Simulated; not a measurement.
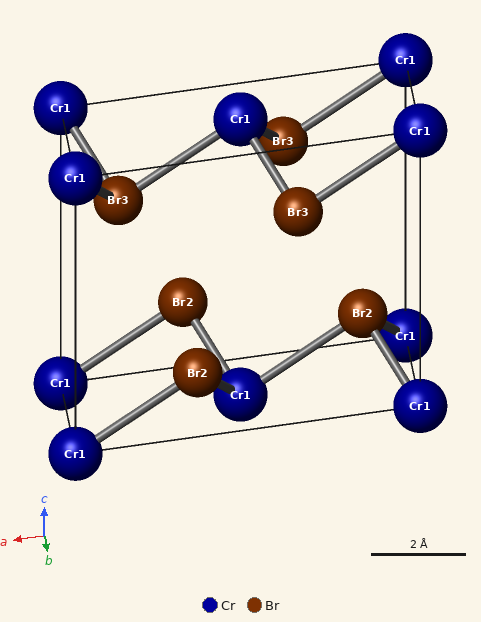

Figure 1. The structure (ball-and-stick view of the cell 2 times as large as that of the calculation, set on its symmetry axes, seen at an oblique angle; atoms are numbered from 1 in the order of the input).

## Run report: CrBr₂, single-point calculation

- system: CrBr₂ (C2/m, 3 atoms in the cell)
- method: DFT PBE, scalar-relativistic, plane waves, PAW, spin-polarised

The structure derives from a Materials Project entry. Figures and captions count atoms from 1; the log counts them from 0 in places.

**The program's output**
```
Engine: dft, aarch64-unknown-linux-gnu
Pseudopotentials: kind: paw
Pseudopotential: Cr, paw, valence charge 14, recommended cutoff 420 eV (normal), Cr.paw
Pseudopotential: Br, paw, valence charge 7, recommended cutoff 420 eV (normal), Br.paw
Functional definition: PBE
  parameter kappa = 0.804
  parameter beta = 0.06672455060314922
  exchange = pbe_x(kappa = kappa, mu = beta*pi^2/3)
  correlation = pbe_c(beta = beta)
Crystal: 3 atoms, lattice volume = 88.670 Å³
Basis set: ecut = 420 eV, 1723 PW (Γ), exchange–correlation on 60×60×90 points (8 copies of the dense FFT grid, shifted against one another)
Bands: 20, of which v1, the nominal top of the filled ones, is band 14 counted from 1 (13 counted from 0)
Symmetry: 4 space group operations
Space group: C2/m (ITA 12), of the structure as read, at distance tolerance 4.5e-5 Å
Magnetic group: BNS 12.58 (UNI 65), of the structure as read, at distance tolerance 4.5e-5 Å
k-points: 78 of 256
Non-local potential: Cr, projectors of the file, l = 0: 3, l = 1: 2, l = 2: 3, l = 3: 1
Non-local potential: Br, projectors of the file, l = 0: 2, l = 1: 2, l = 2: 2
PAW form: soft (Blöchl's): semilocal exchange-correlation on the pseudo side does not see the compensation charge
PAW one-centre angular grid: Cr, 590 points (default); XC on 64 Gauss nodes
PAW one-centre angular grid: Br, 110 points (default); XC on 64 Gauss nodes
Initial density: superposition of atomic densities (chi_scale 0.1, normalization cell, long waves kept (reshape's long-wave potential 0.18 eV rms))
Starting moments: Σ|m| = 3 μB on 1 of 3 sites
Initial wavefunctions: pseudopotential atomic-orbital guess
Functional: x = pbe(κ = 0.804, μ = 0.2195149727645171), c = pbe(β = 0.06672455060314922)
SCF iter   1: F=—  HF=-8947.715747 eV  |F-HF|=—  |Δ(HF+E_count)|=         —  Δρ=8.37e-2 (↑8.37e-2 ↓2.64e-2)  dr2=7.83e0  dr2_m=2.20e0  M=4.000 μB ∫|m|=4.304 μB  β_m=0.30  ethr=3.10e-3  ⟨swp⟩=6.4  Hψ=15593  notcnv=0
Mixer restart at iter 1: flushing history
preconditioner: auto → Resta (q_TF=auto, 2.251 Å⁻¹)  ε∞=5.0  [insulator: Δε(μ)=0.330 eV  Ē_g=8.769 eV  σ=0.020 eV  W_gap=1.00  n_scr=22 (ndim 8)  ℏωp=17.6 eV  f_vac=0.077  D(μ)=0.00/eV (n_scr^D=0)  ε∞_Penn≈5.0]
spin=Collinear: Resta preconditioning applied to the charge; magnetization (m = ρ↑ − ρ↓) channel mixes plain (no charge-response kernel on spin).
SCF iter   2: F=—  HF=-8946.263133 eV  |F-HF|=—  |Δ(HF+E_count)|=    1.45e0  Δρ=3.73e-2 (↑3.73e-2 ↓2.48e-2)  dr2=1.33e0  dr2_m=7.04e-1  M=4.000 μB ∫|m|=4.221 μB  β_m=0.41  ethr=3.10e-3  ⟨swp⟩=3.0  Hψ=7720  notcnv=0  defer=212
SCF iter   3: F=—  HF=-8945.962642 eV  |F-HF|=—  |Δ(HF+E_count)|=   3.00e-1  Δρ=1.45e-2 (↑1.45e-2 ↓1.26e-2)  dr2=1.64e-1  dr2_m=1.26e-1  M=4.000 μB ∫|m|=4.204 μB  β_m=0.55  ethr=3.10e-3  ⟨swp⟩=2.1  Hψ=4839  notcnv=0  defer=212
SCF iter   4: F=—  HF=-8946.010803 eV  |F-HF|=—  |Δ(HF+E_count)|=   4.82e-2  Δρ=2.87e-3 (↑2.87e-3 ↓2.16e-3)  dr2=2.71e-2  dr2_m=5.47e-4  M=4.000 μB ∫|m|=4.196 μB  β_m=0.73  ethr=5.85e-4  ⟨swp⟩=2.3  Hψ=5170  notcnv=0  defer=212
SCF iter   5: F=—  HF=-8946.019356 eV  |F-HF|=—  |Δ(HF+E_count)|=   8.55e-3  Δρ=5.28e-4 (↑5.28e-4 ↓3.83e-4)  dr2=8.61e-4  dr2_m=5.57e-5  M=4.000 μB ∫|m|=4.199 μB  β_m=0.87  ethr=9.68e-5  ⟨swp⟩=2.4  Hψ=5185  notcnv=0  defer=212
SCF iter   6: F=—  HF=-8946.020113 eV  |F-HF|=—  |Δ(HF+E_count)|=   7.57e-4  Δρ=2.93e-4 (↑2.93e-4 ↓2.15e-4)  dr2=3.08e-4  dr2_m=3.20e-6  M=4.000 μB ∫|m|=4.199 μB  β_m=0.93  ethr=3.07e-6  ⟨swp⟩=2.0  Hψ=5850  notcnv=0  defer=208
SCF iter   7: F=—  HF=-8946.020244 eV  |F-HF|=—  |Δ(HF+E_count)|=   1.31e-4  Δρ=9.61e-5 (↑9.61e-5 ↓3.49e-5)  dr2=1.48e-5  dr2_m=1.76e-6  M=4.000 μB ∫|m|=4.197 μB  β_m=0.97  ethr=1.10e-6  ⟨swp⟩=2.0  Hψ=4982  notcnv=0  defer=208
SCF iter   8: F=—  HF=-8946.020265 eV  |F-HF|=—  |Δ(HF+E_count)|=   2.12e-5  Δρ=3.65e-5 (↑3.65e-5 ↓1.95e-5)  dr2=3.22e-6  dr2_m=7.51e-8  M=4.000 μB ∫|m|=4.197 μB  β_m=0.98  ethr=5.30e-8  ⟨swp⟩=2.0  Hψ=4415  notcnv=0  defer=208
SCF iter   9: F=—  HF=-8946.020266 eV  |F-HF|=—  |Δ(HF+E_count)|=   9.76e-7  Δρ=3.64e-6 (↑3.50e-6 ↓3.64e-6)  dr2=4.25e-8  dr2_m=4.58e-9  M=4.000 μB ∫|m|=4.197 μB  β_m=0.99  ethr=1.15e-8  ⟨swp⟩=2.4  Hψ=4737  notcnv=0  defer=208
SCF iter  10: F=-8946.020266 eV  HF=-8946.020266 eV  |F-HF|=1.83e-9  |Δ(HF+E_count)|=   1.41e-7  Δρ=3.20e-6 (↑3.20e-6 ↓1.37e-6)  dr2=1.96e-8  dr2_m=9.18e-10  M=4.000 μB ∫|m|=4.197 μB  ethr=1.52e-10  ⟨swp⟩=10.4  Hψ=21956  notcnv=0
SCF 1 converged in 10 iterations: F = -8946.020266 eV  dr2 = 1.96e-8
  greatest PAW one-centre occupation: 1.000 electrons in one spin orbital (limit 2), on the Cr atom at site 0 (counted from 0), in its partial waves of l = 0
```

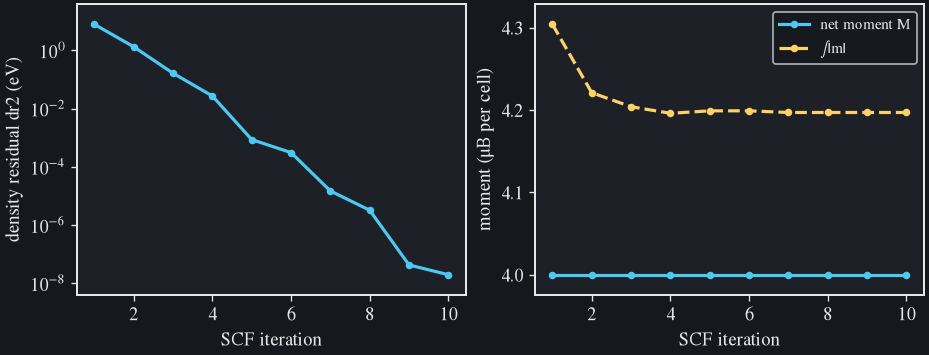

Figure 2. Convergence of the self-consistent field: density residual dr2 and magnetic moment against the SCF iteration. The residual falls at every step. The net moment stays at 4.0 μB per cell.

```
SCF converged after 10 iterations
Magnetization: 4.0000 μB (16.0000 up, 12.0000 down)
Absolute magnetization: 4.1938 μB (∫|ρ↑−ρ↓|, with the PAW one-centre terms)
Spin contamination: 0.0348 ħ² per cell (⟨S²⟩ above its minimum at these occupations)
Per-site moments (μB) at R_I (Å): [(3.506002997582225, 1.0498472339457958), (-0.015196177088310519, 1.049847233945796), (-0.015196177088310297, 1.0498472339457958)]
Free energy (F): -8946.020266 eV
Harris-Foulkes:  -8946.020266 eV  (|F-HF|=1.83e-9)
Internal energy: -8946.020266 eV  (E = F + TS)
E sigma→0 (E₀):  -8946.020266 eV
Fermi energy:    4.927692 eV
--- Per-component energies (eV) ---
  E_band       = -373.578313
  E_kinetic    = 606.808307
  E_local      = -3157.876989  (includes V_loc(G=0)·N_el)
  E_nonlocal   = 226.694365
  E_hartree    = 1300.935476
  E_xc         = -665.284700
  E_vxc        = -380.676592  (∫ρ·V_xc dr)
  E_paw        = -5693.960763  (= ΣΔE_a)
  E_vpaw       = -270.406498  (= ΣTr[D̂ρ^β])
  E_aug_tail   = 0.000352  (compensation charges beyond the density's cutoff)
  E_ewald      = -1563.336315
  E_smearing   = -0.000000  (= −TS)
  E_closure    = 0.000000  (closes the sum)
  Σ components = -8946.020266   (vs F -8946.020266, Δ=0.00e0)
--- Forces (eV/Å), atoms counted from 1 ---
  atom   1  Cr     0.00000000     0.00000000     0.00000000
  atom   2  Br    -0.04334698     0.00000000    -0.12949261
  atom   3  Br     0.04334698     0.00000000     0.12949261
  max |Σ_I F_I| component: 2.78e-17 eV/Å
--- Stress (GPa, compression-positive) ---
       -0.061253       0.000000      -0.211274
        0.000000      -0.478362       0.000000
       -0.211274       0.000000      -0.125174
  P = ⅓ Tr σ = -0.2216 GPa (-2.216 kbar)
--- Band table (eV; the first three rows and the last of 156) ---
  k-point 0 ↑: bands = ["-67.9426", "-39.4331", "-39.4310", "-39.1251", "-11.1859", "-10.6023", "-0.8014", "0.8475", "0.9857", "2.2788", "2.2870", "2.3662", "3.1246", "3.6008", "3.7315", "4.5403", "5.7135", "7.2700", "8.4570", "11.1507"]
  k-point 1 ↑: bands = ["-67.9426", "-39.4331", "-39.4310", "-39.1251", "-11.1475", "-10.6502", "-0.5856", "0.8607", "1.0006", "1.8811", "2.2489", "2.2563", "3.1616", "3.6003", "3.7371", "4.5780", "5.7529", "7.8188", "8.5246", "11.0498"]
  k-point 2 ↑: bands = ["-67.9426", "-39.4331", "-39.4310", "-39.1251", "-11.1002", "-10.7070", "-0.2909", "0.8745", "1.0229", "1.3698", "2.2170", "2.2256", "3.1766", "3.5997", "3.7408", "4.6092", "5.7922", "8.4867", "8.5839", "10.7843"]
  k-point 77 ↓: bands = ["-64.2122", "-35.9885", "-35.9831", "-34.9683", "-10.8467", "-10.6133", "-0.5761", "0.0784", "1.3275", "1.5657", "1.9268", "1.9847", "6.1409", "7.2233", "7.5100", "7.5757", "7.9046", "9.3495", "9.5997", "11.4374"]
--- Löwdin populations: 3 sites ---
  site symbol       q [e]    m [muB]
     0     Cr     13.2887     3.9608
     1     Br      7.2874    -0.0044
     2     Br      7.2874    -0.0044
  spilling = 0.004876 (of n_electrons = 28.000000)
```

**File populations.tsv**
```
# site	symbol	l	j	q_up	q_dn
# orbitals = lowdin
# n_electrons = 28.000000
# spilling = 0.004876
0	Cr	0_3S	-	0.998889	0.999069
0	Cr	0_4S	-	0.315448	0.226091
0	Cr	1_3P	-	2.999408	2.999588
0	Cr	2_3D	-	4.310987	0.439169
1	Br	0_4S	-	0.945573	0.938136
1	Br	1_4P	-	2.695931	2.707769
2	Br	0_4S	-	0.945573	0.938136
2	Br	1_4P	-	2.695931	2.707769
```

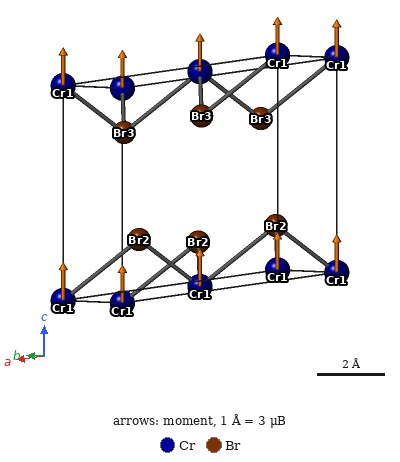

Figure 3. Magnetic moments of the sites as orange arrows (ball-and-stick view of the cell 2 times as large as that of the calculation, set on its symmetry axes, seen at an oblique angle; atoms are numbered from 1 in the order of the input); small moments hardly show. The run is collinear, so the axis drawn is arbitrary. Site moments: Cr1 (3.51 μB). They are counted near the atoms and needn't add up to the moment of the cell.

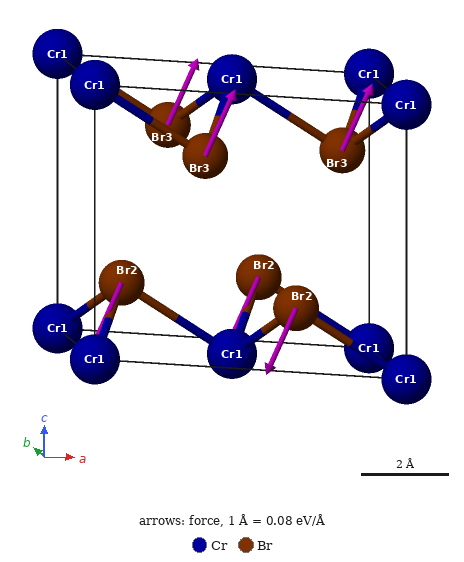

Figure 4. Forces on the atoms as pink arrows (ball-and-stick view of the cell 2 times as large as that of the calculation, set on its symmetry axes, seen slightly off an axis; atoms are numbered from 1 in the order of the input). The largest act on Br2, Br3 (0.14 eV/Å). The geometry is not a stationary point of this energy.

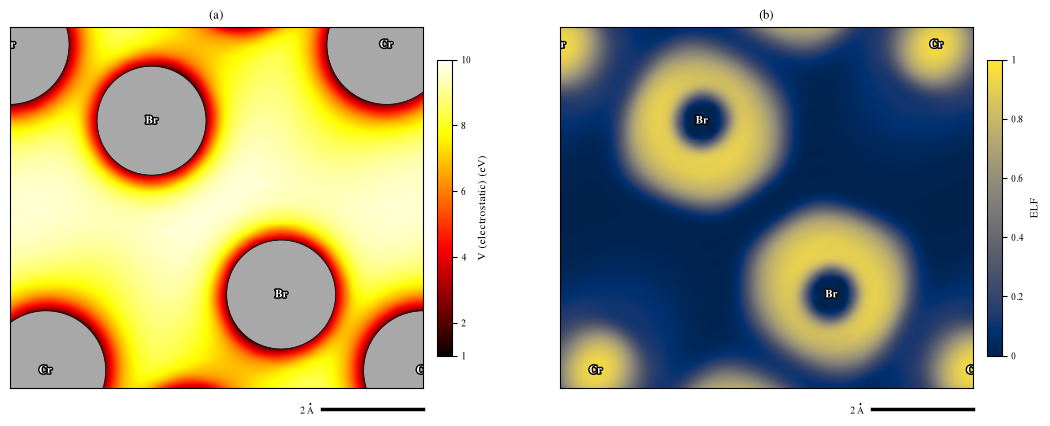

Figure 5. (a) electrostatic potential (local pseudopotential plus Hartree) felt by an electron; (b) electron localisation function on the (010) plane of the conventional cell. Grey discs, where drawn, cover atomic cores. The strong features right at Cr lie inside the PAW spheres (semicore, d or f shells) and say nothing about bonding. Outside the cores the potential energy rises away from the atoms and is highest about 2.2 Å from the nearest atoms; outside the discs it spans about 8 eV, and its zero is arbitrary. The fields are those of the smooth PAW valence density.

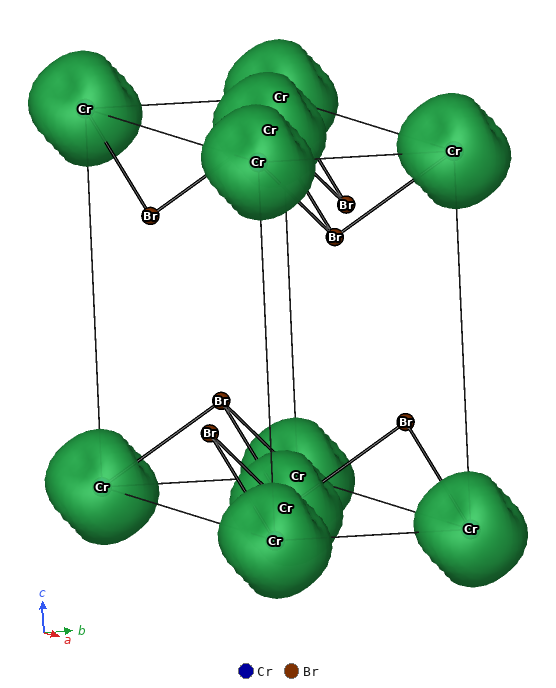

Figure 6. Isosurfaces of the spin density at +0.2 (green) and −0.2 e/Å³ (red), seen slightly off an axis. Sticks mark near contacts. The outline is the cell set on symmetry axes. The cell of the calculation (3 atoms) carries 4.0 μB net. Only one sign reaches the isovalue.

This output came from the following input.

**The input**
```yaml
crystal:
  lattice:
    - [3.744669, -1.831055, 0.0]
    - [3.744669, 1.831055, 0.0]
    - [-0.726847, 0.0, 6.465946]
  atoms:
    - { symbol: Cr, position: [0.0, 0.0, 0.0], spin: 3.0 }
    - { symbol: Br, position: [0.645774, 0.645774, 0.233228] }
    - { symbol: Br, position: [0.354226, 0.354226, 0.766772] }
basis:
  ecutwfc: 420
kpoints:
  mp_grid: { grid: [8, 8, 4] }
hamiltonian:
  xc: pbe
scf:
  occupations: { method: gaussian, width: 0.02 }
output:
  forces: true
  stress: true
  eigenvalues: true
  populations: true
  write_density: true
  write_potential: true
  elf: true
  volumetric_format: npy
magnetization:
  spin_polarized: true
```

Run as:
```bash
dft run input.yaml --threads 1 --pin off --max-ram 2560MiB --backend cpu --events-out ev --progress --plain --runs-dir out
```

**Summary**

```tsv
quantity	value
outcome	converged
space group (tolerance 0.01 Å)	C2/m (12)
electrons treated	28
free energy	−8946.0203 eV
Fermi energy	4.928 eV
gap on the k-point mesh	0.51 eV
net moment of the cell	4.00 μB
integrated absolute moment	4.19 μB
pressure	−0.22 GPa
largest force (length of the vector)	0.137 eV/Å
hardware	1 thread of Arm Neoverse V1, 24 GiB of memory available, shared host
wall time	24 s
peak memory	0.49 GiB
```
